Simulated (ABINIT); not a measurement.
## Positron calculation, with input and output: HfB2 (part 1 of 2)

HfB2 (3 atoms in the cell), computed with Kohn-Sham DFT of a periodic cell, PBEsol, JTH PAW PBE v2.0, no spin polarisation (ABINIT 10.8.3).

The structure derives from an entry of the Crystallography Open Database.

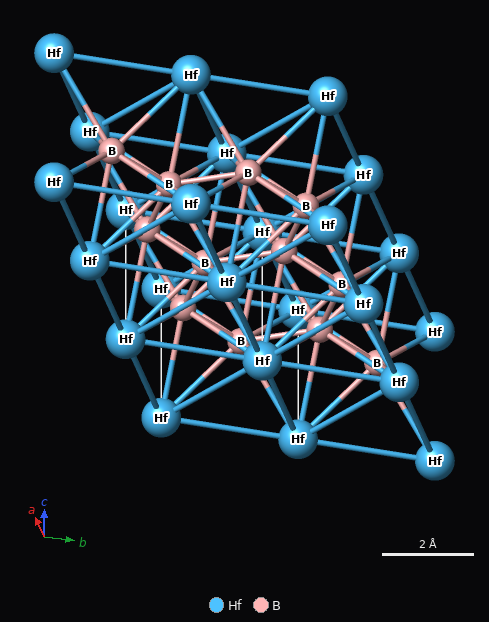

The structure (ball-and-stick view of the cell of the calculation, repeated 3 × 2 × 1, seen at an oblique angle). An atom can appear more than once, as a periodic image.

The input
```
ndtset 2

pp_dirpath "./"
pseudos "Hf.GGA_PBE-JTH.xml, B.GGA_PBE-JTH.xml"

acell 3.14 3.14 3.48 Angstrom
rprim
     1.0000000000     0.0000000000     0.0000000000
    -0.5000000000     0.8660254038     0.0000000000
     0.0000000000     0.0000000000     1.0000000000
ntypat 2
znucl 72 5
natom 3
typat 1 2 2
xred
            0.0            0.0            0.0
            2/3            1/3            1/2
            1/3            2/3            1/2

ecut 14.0
pawecutdg 28.0

ixc -116133

nstep 80

iomode 3
prteig 0
prtebands 0
prtwf 0

kptopt1 1
ngkpt1 7 7 6
nshiftk1 1
shiftk1 0.0 0.0 0.0
nband1 13
occopt1 3
tsmear1 0.05 eV
tolvrs1 1.0e-10
prtden1 1

positron2 1
ixcpositron2 1
getden2 1
kptopt2 0
nkpt2 1
kpt2 0.0 0.0 0.0
nband2 1
occopt2 2
occ2 1.0
posocc2 1.0
toldfe2 1.0e-7
nline2 10
nnsclo2 2
optforces2 0
optstress2 0
prtden2 0
```

Machine: 1 thread of Intel Xeon @ 2.50GHz (Skylake/Cascade Lake), 32 GiB of memory available, shared host.

Launched with:
```bash
abinit run.abi > log 2>&1
```

Output
```
.Version 10.8.3 of ABINIT
 DATASET    1 : space group P6/m m m (#191); Bravais hP (primitive hexag.)
================================================================================
 Values of the parameters that define the memory need for DATASET  1.
     intxc =       0    ionmov =       0      iscf =      17    lmnmax =      18
     lnmax =       6     mgfft =      24  mpssoang =       3    mqgrid =    3001
     natom =       3  nloc_mem =       2    nspden =       1   nspinor =       1
    nsppol =       1      nsym =      24    n1xccc =       1    ntypat =       2
    occopt =       3   xclevel =       2
       mpw =         512          nfft =        9600          nkpt =          32
 PAW method is used; the additional fine FFT grid is defined by:
   mgfftf=        32    nfftf =     28800
================================================================================
================================================================================

 DATASET    2 : space group P6/m m m (#191); Bravais hP (primitive hexag.)
================================================================================
 Values of the parameters that define the memory need for DATASET  2.
     intxc =       0    ionmov =       0      iscf =      17    lmnmax =      18
     lnmax =       6     mgfft =      24  mpssoang =       3    mqgrid =    3001
     natom =       3  nloc_mem =       2    nspden =       1   nspinor =       1
    nsppol =       1      nsym =      24    n1xccc =       1    ntypat =       2
    occopt =       2   xclevel =       2
       mpw =         252          nfft =        9600          nkpt =           1
 PAW method is used; the additional fine FFT grid is defined by:
   mgfftf=        32    nfftf =     28800
================================================================================
================================================================================

--------------------------------------------------------------------------------
------------- Echo of variables that govern the present computation ------------
--------------------------------------------------------------------------------
 -outvars: echo values of preprocessed input variables --------
            acell      5.9337400354E+00  5.9337400354E+00  6.5762469182E+00 Bohr
              amu      1.78490000E+02  1.08110000E+01
             ecut      1.40000000E+01 Hartree
           getden1          0
           getden2          1
              ixc     -116133
           jdtset        1    2
           kptopt1          1
           kptopt2          0
         kptrlatt        7    0    0      0    7    0      0    0    6
          kptrlen1     3.94574815E+01
          kptrlen2     3.00000000E+01
            natom           3
            nband1         13
            nband2          1
           ndtset           2
            ngfft          20      20      24
          ngfftdg          30      30      32
             nkpt1         32
             nkpt2          1
            nline1          4
            nline2         10
           nnsclo1          0
           nnsclo2          2
            nstep          80
             nsym          24
           ntypat           2
           occopt1          3
           occopt2          2
        optforces1          2
        optforces2          0
        optstress1          1
        optstress2          0
        pawecutdg      2.80000000E+01 Hartree
         positron1          0
         positron2          1
           prtden1          1
           prtden2          0
        prtebands           0
           prteig           0
            prtwf           0
            rprim      1.0000000000E+00  0.0000000000E+00  0.0000000000E+00
                      -5.0000000000E-01  8.6602540380E-01  0.0000000000E+00
                       0.0000000000E+00  0.0000000000E+00  1.0000000000E+00
           shiftk1     0.00000000E+00  0.00000000E+00  0.00000000E+00
           shiftk2     5.00000000E-01  5.00000000E-01  5.00000000E-01
          spgroup         191
           toldfe1     0.00000000E+00 Hartree
           toldfe2     1.00000000E-07 Hartree
           tolvrs1     1.00000000E-10
           tolvrs2     0.00000000E+00
           tsmear1     1.83746611E-03 Hartree
           tsmear2     1.00000000E-02 Hartree
            typat      1  2  2
           useylm           1
           xangst      0.0000000000E+00  0.0000000000E+00  0.0000000000E+00
                       1.5700000000E+00  9.0643992264E-01  1.7400000000E+00
                       2.0232291478E-17  1.8128798453E+00  1.7400000000E+00
            xcart      0.0000000000E+00  0.0000000000E+00  0.0000000000E+00
                       2.9668700177E+00  1.7129232034E+00  3.2881234591E+00
                       3.8233489794E-17  3.4258464068E+00  3.2881234591E+00
             xred      0.0000000000E+00  0.0000000000E+00  0.0000000000E+00
                       6.6666666667E-01  3.3333333333E-01  5.0000000000E-01
                       3.3333333333E-01  6.6666666667E-01  5.0000000000E-01
            znucl       72.00000    5.00000

================================================================================

 chkinp: Checking input parameters for consistency, jdtset=   1.

 chkinp: Checking input parameters for consistency, jdtset=   2.

================================================================================
== DATASET  1 ==================================================================

--- !DatasetInfo
iteration_state: {dtset: 1, }
dimensions: {natom: 3, nkpt: 32, mband: 13, nsppol: 1, nspinor: 1, nspden: 1, mpw: 512, }
cutoff_energies: {ecut:  14.0, pawecutdg:  28.0, }
electrons: {nelect:   1.80000000E+01, charge:   0.00000000E+00, occopt:   3.00000000E+00, tsmear:   1.83746611E-03, }
meta: {optdriver: 0, ionmov: 0, optcell: 0, iscf: 17, paral_kgb: 0, }
...

 Real(R)+Recip(G) space primitive vectors, cartesian coordinates (Bohr,Bohr^-1):
 R(1)=  5.9337400  0.0000000  0.0000000  G(1)=  0.1685278  0.0972996  0.0000000
 R(2)= -2.9668700  5.1387696  0.0000000  G(2)=  0.0000000  0.1945991  0.0000000
 R(3)=  0.0000000  0.0000000  6.5762469  G(3)=  0.0000000  0.0000000  0.1520624
 Unit cell volume ucvol=  2.0052373E+02 bohr^3
 Angles (23,13,12)=  9.00000000E+01  9.00000000E+01  1.20000000E+02 degrees

 Coarse grid specifications (used for wave-functions):

 getcut: wavevector=  0.0000  0.0000  0.0000  ngfft=  20  20  24
         ecut(hartree)=     14.000   => boxcut(ratio)=   2.00112

 Fine grid specifications (used for densities):

 getcut: wavevector=  0.0000  0.0000  0.0000  ngfft=  30  30  32
         ecut(hartree)=     28.000   => boxcut(ratio)=   2.04281

--- Pseudopotential description ------------------------------------------------
- pspini: atom type   1  psp file is ./Hf.GGA_PBE-JTH.xml
 Pseudopotential format is: paw10
 basis_size (lnmax)=  6 (lmn_size= 18), orbitals=   0   0   1   1   2   2
 Spheres core radius: rc_sph= 2.41119446
 Shapefunction is SIN type: shapef(r)=[sin(pi*r/rshp)/(pi*r/rshp)]**2
 Radius for shape functions =  2.41119446
 Compensation charge density is not taken into account in XC energy/potential

- pspini: atom type   2  psp file is ./B.GGA_PBE-JTH.xml
 Pseudopotential format is: paw10
 basis_size (lnmax)=  4 (lmn_size=  8), orbitals=   0   0   1   1
 Spheres core radius: rc_sph= 1.70616958
 Shapefunction is SIN type: shapef(r)=[sin(pi*r/rshp)/(pi*r/rshp)]**2
 Radius for shape functions =  1.40269776
 Compensation charge density is not taken into account in XC energy/potential

   1.82194203E+03                                ecore*ucvol(ha*bohr**3)
--------------------------------------------------------------------------------

================================================================================

--- !BeginCycle
iteration_state: {dtset: 1, }
solver: {iscf: 17, nstep: 80, nline: 4, wfoptalg: 10, }
tolerances: {tolvrs: 1.00E-10, }
...

     iter   Etot(hartree)      deltaE(h)  residm     nres2
 ETOT  1  -55.594091341656    -5.559E+01 1.497E+00 2.991E+00
 ETOT  2  -55.913986503360    -3.199E-01 7.323E-02 1.452E-01
 ETOT  3  -55.913102048231     8.845E-04 1.148E-02 1.100E-02
 ETOT  4  -55.913162313667    -6.027E-05 1.667E-02 9.854E-04
 ETOT  5  -55.913158634589     3.679E-06 5.833E-03 1.150E-05
 ETOT  6  -55.913159144871    -5.103E-07 3.809E-03 2.388E-06
 ETOT  7  -55.913159131822     1.305E-08 1.181E-03 8.389E-08
 ETOT  8  -55.913159131397     4.257E-10 5.994E-04 2.977E-09
 ETOT  9  -55.913159131405    -7.972E-12 5.066E-04 4.834E-11

 At SCF step    9       nres2   =  4.83E-11 < tolvrs=  1.00E-10 =>converged.

 Cartesian components of stress tensor (hartree/bohr^3)
  sigma(1 1)=  1.62337089E-04  sigma(3 2)=  0.00000000E+00
  sigma(2 2)=  1.62337087E-04  sigma(3 1)=  0.00000000E+00
  sigma(3 3)=  2.13581853E-04  sigma(2 1)=  0.00000000E+00

--- !ResultsGS
iteration_state: {dtset: 1, }
comment   : Summary of ground state results
lattice_vectors:
- [  5.9337400,   0.0000000,   0.0000000, ]
- [ -2.9668700,   5.1387696,   0.0000000, ]
- [  0.0000000,   0.0000000,   6.5762469, ]
lattice_lengths: [   5.93374,    5.93374,    6.57625, ]
lattice_angles: [ 90.000,  90.000, 120.000, ] # degrees, (23, 13, 12)
lattice_volume:   2.0052373E+02
convergence: {deltae: -7.972E-12, res2:  4.834E-11, residm:  5.066E-04, diffor: null, }
etotal    :  -5.59131591E+01
entropy   :   0.00000000E+00
fermie    :   1.04326641E-01
cartesian_stress_tensor: # hartree/bohr^3
- [  1.62337089E-04,   0.00000000E+00,   0.00000000E+00, ]
- [  0.00000000E+00,   1.62337087E-04,   0.00000000E+00, ]
- [  0.00000000E+00,   0.00000000E+00,   2.13581853E-04, ]
pressure_GPa:  -5.2787E+00
xred      :
- [  0.0000E+00,   0.0000E+00,   0.0000E+00, Hf]
- [  6.6667E-01,   3.3333E-01,   5.0000E-01,  B]
- [  3.3333E-01,   6.6667E-01,   5.0000E-01,  B]
cartesian_forces: # hartree/bohr
- [ -0.00000000E+00,  -0.00000000E+00,  -0.00000000E+00, ]
- [ -0.00000000E+00,  -0.00000000E+00,  -0.00000000E+00, ]
- [ -0.00000000E+00,  -0.00000000E+00,  -0.00000000E+00, ]
force_length_stats: {min:   0.00000000E+00, max:   0.00000000E+00, mean:   0.00000000E+00, }
...

 Integrated electronic density in atomic spheres:
 ------------------------------------------------
 Atom  Sphere_radius  Integrated_density
    1        2.41119          9.70900265
    2        1.70617          1.83968066
    3        1.70617          1.83968066

================================================================================

 ----iterations are completed or convergence reached----

 Mean square residual over all n,k,spin=   81.796E-07; max=  50.655E-05
 reduced coordinates (array xred) for    3 atoms
       0.000000000000      0.000000000000      0.000000000000
       0.666666666667      0.333333333333      0.500000000000
       0.333333333333      0.666666666667      0.500000000000
 rms dE/dt=  0.0000E+00; max dE/dt=  0.0000E+00; dE/dt below (all hartree)
    1       0.000000000000      0.000000000000      0.000000000000
    2       0.000000000000      0.000000000000      0.000000000000
    3       0.000000000000      0.000000000000      0.000000000000

 cartesian coordinates (angstrom) at end:
    1      0.00000000000000     0.00000000000000     0.00000000000000
    2      1.57000000000000     0.90643992264400     1.74000000000000
    3      0.00000000000000     1.81287984528800     1.74000000000000

 cartesian forces (hartree/bohr) at end:
    1     -0.00000000000000    -0.00000000000000    -0.00000000000000
    2     -0.00000000000000    -0.00000000000000    -0.00000000000000
    3     -0.00000000000000    -0.00000000000000    -0.00000000000000
 frms,max,avg= 0.0000000E+00 0.0000000E+00   0.000E+00  0.000E+00  0.000E+00 h/b
```
